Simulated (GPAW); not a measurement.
# Cl K ELNES/XANES of AgCl (P2_1/m) from DFT, part 3 of 3

Aim: the near-edge shape at the Cl K edge of AgCl (P2_1/m), and what the core hole does to it.

GPAW 26.7.0; X-ray absorption from dipole matrix elements to empty bands, plane-wave PAW LDA.

So far. Step 5 (Spectrum with FCH, Cl atom 3): The hole costs E(hole) − E(ground) = 2820.38 eV, and the lowest empty level of the hole cell on the spectrum's mesh lies at 3.74 eV, which puts the zero at 2824.12 eV. One term is added: -17.80 eV, since the hole is spin-paired here and a spin-polarised one costs that much less in the free atom (computed apart). The photon energy is then 2806.32 eV.

## Step 8: Spectrum with FCH, Cl atom 3

This attempt departs from the first core-hole run: cutoff (eV) to 160.

File xas.py:

```python
import numpy as np
from ase import Atoms
from ase.parallel import parprint, paropen
from gpaw import GPAW, PW, FermiDirac, Mixer, MixerDif, setup_paths
from gpaw.test import gen
setup_paths.insert(0, '.')
gen('Cl', name='fch1s', xcname='LDA', corehole=(1, 0, 1), write_xml=True)
from gpaw.mpi import world
world.barrier()

atoms = Atoms('Ag4Cl4',
    cell=[[-3.926879, 4.003047, 0],
     [-3.926879, -4.003047, 0],
     [3.377724, 0, 5.572425]],
    scaled_positions=[[0.357969, 0.607969, 0.781919],
     [0.857969, 0.107969, 0.781919],
     [0.142031, 0.892031, 0.218081],
     [0.642031, 0.392031, 0.218081],
     [0.347547, 0.097547, 0.737436],
     [0.847547, 0.597547, 0.737436],
     [0.152453, 0.402453, 0.262564],
     [0.652453, 0.902453, 0.262564]],
    pbc=True)
atoms.calc = calc = GPAW(legacy_gpaw=True, mode=PW(160, force_complex_dtype=True), xc='LDA', setups={4: 'fch1s'},
    kpts={'size': (4, 4, 3), 'gamma': True}, occupations=FermiDirac(0.02),
    charge=0, mixer=Mixer(0.1, 5, 50), maxiter=150,
    convergence={'density': 0.0001, 'eigenstates': 1e-6}, txt='scf.txt')
energy = atoms.get_potential_energy() + calc.get_reference_energy()
ef = calc.get_fermi_level()
out = dict(energy=energy, fermi=ef, forces=atoms.get_forces().tolist())
parprint(f'all-electron energy {energy:.4f} eV, Fermi level {ef:.4f} eV')
ev = np.array([[calc.get_eigenvalues(k, s) for k in range(len(calc.get_ibz_k_points()))] for s in range(calc.get_number_of_spins())])
out['homo'], out['lumo'], out['counts'] = ev[ev < ef].max(), ev[ev > ef].min(), sorted(set((ev < ef).sum((0, 2)).tolist()))
out['filled'] = (ev[:, 0] < ef).sum(1).tolist()

from ase.units import Ha
from gpaw.xas import dipole_matrix_elements
nb = int(calc.get_number_of_electrons() / 2) + 107
top, nb = nb, nb + 8 + nb // 12
nscf = calc.fixed_density(kpts={'size': (3, 3, 3), 'gamma': True}, nbands=nb,
    convergence={'bands': top, 'eigenstates': 5e-3}, maxiter=60, txt='nscf.txt')
cell = atoms.cell.array
ops = [cell.T @ U.T @ np.linalg.inv(cell.T) for U in nscf.wfs.kd.symmetry.op_scc]
filled = [48]  # bands filled in the ground state, by spin
E = np.arange(-6, 34, 0.1)
fwhm = np.interp(E, [4, 25], [0.9, 3.5])
Y, X, zero, highest = 0, 0, 1e9, 1e9
for spin in range(nscf.get_number_of_spins()):
    wfs = nscf.wfs
    mine = wfs.bd.get_slice()  # this rank's bands
    A = dipole_matrix_elements(wfs.setups[4])
    eps = np.zeros((wfs.kd.nibzkpts, nb))
    d = np.zeros((3, A.shape[1], wfs.kd.nibzkpts, nb), complex)
    for kpt in wfs.kpt_u:
        if kpt.s == spin and 4 in kpt.P_ani:
            eps[kpt.k, mine] = kpt.eps_n * Ha
            d[:, :, kpt.k, mine] = (kpt.weight * wfs.nspins / 2) ** 0.5 * np.inner(A, kpt.P_ani[4])
    world.sum(eps)
    world.sum(d)
    T = np.einsum('amkn,bmkn->abkn', d, d.conj()).real
    T = sum(np.einsum('ai,ijkn,bj->abkn', R, T, R) for R in ops) / len(ops)
    empty = np.ones_like(eps, bool) & (np.arange(nb) >= filled[spin])
    zero, highest = min(zero, eps[empty].min()), min(highest, eps[:, top - 1].min())
    lines = [(eps, T, empty)] if spin == 0 else lines + [(eps, T, empty)]
for eps, T, empty in lines:
    f = np.einsum('aakn->akn', T).reshape(3, -1)
    x = eps.ravel() - zero
    w = np.interp(x, E, fwhm) / 2.35482
    g = np.exp(-0.5 * ((E[:, None] - x) / w) ** 2) / (w * (2 * np.pi) ** 0.5)
    Y = Y + (f * empty.ravel()) @ g.T
    X = X + (f * ~empty.ravel()) @ g.T
out.update(E=E.round(2).tolist(), xas=Y.tolist(), xes=X.tolist(), zero=zero, valid=highest - zero, nk=len(eps), nb=nb)
for i in range(0, len(E), 10):
    parprint(f'{E[i]:7.2f}', *(f'{v:10.3e}' for v in Y[:, i]))
import json
with paropen('out.json', 'w') as f:
    json.dump(out, f)
```

Started as:

```console
$ OMP_NUM_THREADS=1 mpirun -n 4 gpaw python xas.py
```

Numbers of over 12 decimals in the logs are rounded to 6 here.

What it wrote:

```text
Input parameters:
  convergence: {density: 0.0001,
                eigenstates: 1e-06}
  kpts: {gamma: True,
         size: (4, 4, 3)}
  maxiter: 150
  mixer: {backend: pulay,
          beta: 0.1,
          method: separate,
          nmaxold: 5,
          weight: 50}
  mode: {ecut: 160.0,
         force_complex_dtype: True,
         name: pw}
  occupations: {fixmagmom: False,
                name: fermi-dirac,
[...]
*p    :     0.179039
*d    :     0.000000
--------------------------------

Diagonalizing with gridspacing h=0.050

state   all-electron     PAW
-------------------------------
3s:      -1.303438    -1.304343
3p:      -0.820961    -0.822054
*d:                   -0.151956
*f:                   -0.015229
-------------------------------
all-electron energy -625118.7609 eV, Fermi level 3.5804 eV
[...]
32.00  1.166e-06  1.247e-06  1.319e-06
  33.00  1.165e-06  1.161e-06  1.359e-06
[key lines of the parts left out:]
Converged after 12 iterations.
Dipole moment: (0.809831, 0.099643, 0.515601) |e|*Ang
Free energy:    -20.182327
Fermi level: 3.58038
```

It took 16 s on 4 MPI ranks of Intel Xeon Platinum 8375C at 2.90GHz (Ice Lake), shared host; peak memory 0.22 GiB; 62 s of CPU time.

The run finished. A setting was moved off its sound value on purpose, so it serves as a test and not as the result.

The fault put into the input: the cutoff is far too low.

This run also has another mesh (3×3×3 against 5×5×4), so the 11 % r.m.s. difference can't be laid on the changed setting alone. The highest intensity below 16 eV goes from 6.8 eV (2.46) to 6.8 eV (2.64).

```tsv
E (eV)	first run	this run
-2.0	0.00	0.00
-0.5	0.00	0.00
1.0	0.11	0.12
2.5	1.26	0.99
4.0	0.87	0.98
5.5	1.34	1.07
7.0	2.41	2.59
8.5	0.91	1.07
10.0	0.52	0.53
11.5	0.45	0.50
13.0	0.48	0.41
14.5	0.88	0.70
16.0	1.29	1.15
17.5	1.40	1.46
19.0	1.22	1.32
20.5	1.21	1.21
22.0	1.20	1.24
23.5	1.20	1.14
25.0	1.37	1.19
26.5	1.58	1.42
28.0	1.52	1.44
29.5	1.25	1.22
31.0	1.07	1.07
```

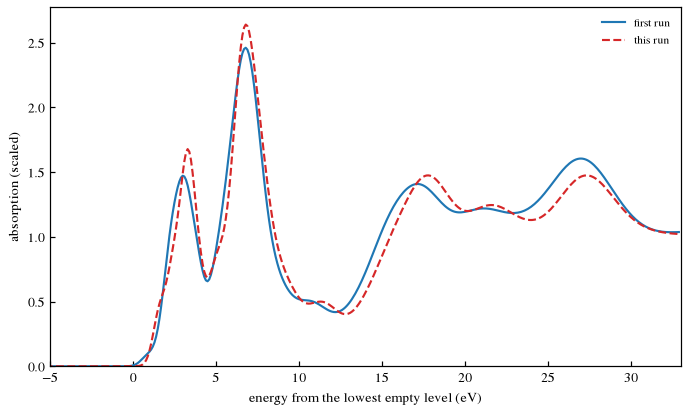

This run beside the first core-hole run.

## Step 9: With and without the hole

Both curves are counted from their own zero, so only the shift of weight within the empty states shows.

```tsv
E (eV)	no hole	FCH
-2.0	0.00	0.00
-1.0	0.00	0.00
0.0	0.01	0.01
1.0	0.17	0.11
2.0	0.67	0.79
3.0	1.96	1.47
4.0	1.24	0.87
5.0	0.82	0.90
6.0	1.46	1.88
7.0	2.28	2.41
8.0	1.96	1.33
9.0	1.06	0.68
10.0	0.69	0.52
11.0	0.61	0.49
12.0	0.48	0.42
13.0	0.43	0.48
14.0	0.54	0.72
15.0	0.75	1.04
16.0	0.99	1.29
17.0	1.16	1.41
18.0	1.14	1.35
19.0	1.02	1.22
20.0	0.98	1.19
21.0	1.01	1.22
22.0	1.00	1.20
23.0	0.97	1.18
24.0	0.97	1.23
25.0	1.06	1.37
26.0	1.23	1.53
27.0	1.38	1.60
28.0	1.39	1.52
29.0	1.28	1.34
30.0	1.14	1.17
31.0	1.03	1.07
32.0	0.96	1.04
```

With each curve scaled to its own mean, the area from −2 to 6 eV with the hole is 5.0 against 5.6, and the centre of weight from −1 to 20 eV moves by +0.7 eV (first and strongest maxima below 20 eV: 3.1 eV (1.97), 7.3 eV (2.39) and 17.4 eV (1.18) without the hole, 3.0 eV (1.47), 6.8 eV (2.46) and 17.1 eV (1.41) with it): the weight at the onset falls, probably as the absorber's own filled states drop away from the neighbours' empty ones and mix less with them.

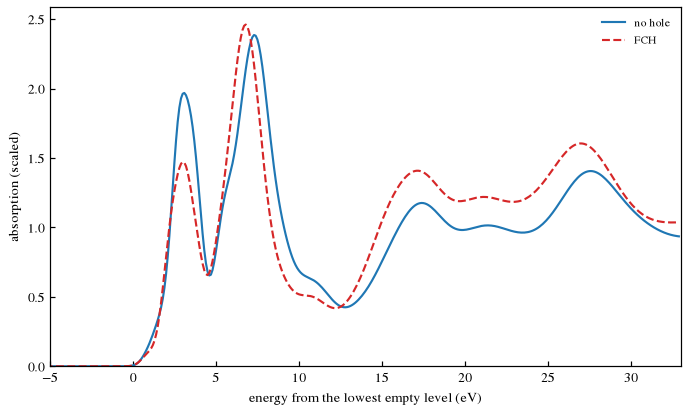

The Cl K edge with and without the core hole, each from its own zero; the highest intensity below 16 eV lies at 6.8 eV with the hole.

## Step 10: Summary of results

| Quantity | Value |
| --- | --- |
| absorber and edge | Cl K, atom 3 of the ground-state input (counted from 1) |
| surroundings | 3 Ag at 2.77 Å, 2 Ag at 2.86 Å and 1 Ag at 2.90 Å (distorted octahedral, site symmetry m) |
| highest intensity below 16 eV | 6.8 eV above the zero, height 2.46 |
| photon energy of the zero, with the added terms | 2806.3 eV (raw 2824.1 eV; LDA puts this hole about 10 eV below PBE, itself good to a few eV) |

The Cl K edge of atom 3, with 3 Ag at 2.77 Å, 2 Ag at 2.86 Å and 1 Ag at 2.90 Å (distorted octahedral, site symmetry m), has its highest intensity of the first 16 eV at 6.8 eV above the zero, near 2813 eV in photon energy (LDA puts this hole about 10 eV below PBE, itself good to a few eV), 2.5 times the mean level of the first 20 eV (Gaussian full width 0.9 eV up to 4 eV, rising linearly to 3.5 eV at 25 eV). With each curve scaled to its own mean, the area from −2 to 6 eV with the hole is 5.0 against 5.6, and the centre of weight from −1 to 20 eV moves by +0.7 eV (first and strongest maxima below 20 eV: 3.1 eV (1.97), 7.3 eV (2.39) and 17.4 eV (1.18) without the hole, 3.0 eV (1.47), 6.8 eV (2.46) and 17.1 eV (1.41) with it): the weight at the onset falls, probably as the absorber's own filled states drop away from the neighbours' empty ones and mix less with them. Changing the core hole from full to half alters the shape by 13 % r.m.s., a modest effect on the whole. At the Cl K edge of atom 3 polarisation matters most near 6.6 eV, where the curves differ by 0.9 on this scale. The holes are only 5.6 Å apart, so the shape is probably not converged with cell size; no larger cell was run here. The mesh is coarse (0.28 Å⁻¹ between points), so small maxima may be mesh ripples. The structure is a computed Materials Project entry and may be a hypothetical form.

[Banner, clock and machine lines of the logs are left out without a mark of their own.]

[Logs are printed without paths, hosts, clocks, repeated set-up lines and the standing remarks that a program may print on its own settings, such as how far it seeks lower states.]

[Hosts, paths, dates, database ids (printed as entryN), source tags and the programs' standing remarks are cut or masked in the printed files.]

[Lists of maxima count a maximum above −3 eV only where it reaches 4 % of the highest in the window and stands out from its surroundings by 2 % of it (1.5 % where it reaches 55 %); shoulders and weaker maxima are passed over, and of the rest the first, up to two pre-edge ones and the few strongest are named.]
